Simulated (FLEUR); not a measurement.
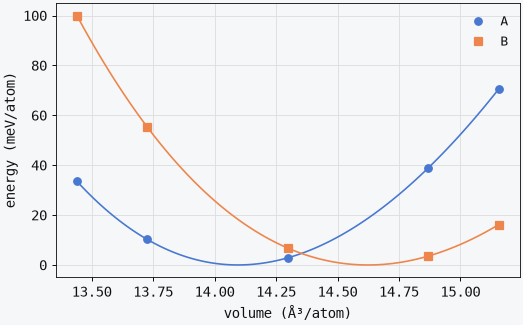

The figure compares two calculations of the energy against volume, each curve from its own zero. The first is for Tc, space group P6_3/mmc (No. 194).

The cell holds 2 atoms.

How it was computed, with FLEUR MaX-R8.1 (later development tree): all-electron LAPW DFT, no spin polarisation; energies at scaled volumes of the given cell, shape and fractions fixed, counted from the fit's minimum, third-order Birch-Murnaghan fit. Level: RPBE.

k mesh 11×11×6; occupations Fermi–Dirac; smearing width 0.05 eV; potentials all electron; program settings basis FLAPW, kmax 4.26 1/bohr.

In the second, the level changes from RPBE to WC.

**Which of A and B is the second calculation, and what did the change do?**

A. The equilibrium volume falls from 14.62 to 14.10 Å³/atom (−3.6 %) and the bulk modulus rises from 286 to 323 GPa (+13 %).

For both, limits of the calculation: shape and atomic fractions are frozen while scaling, which makes layered, chain and framework solids too stiff.

V0 and the bulk modulus come from third-order Birch–Murnaghan fits.
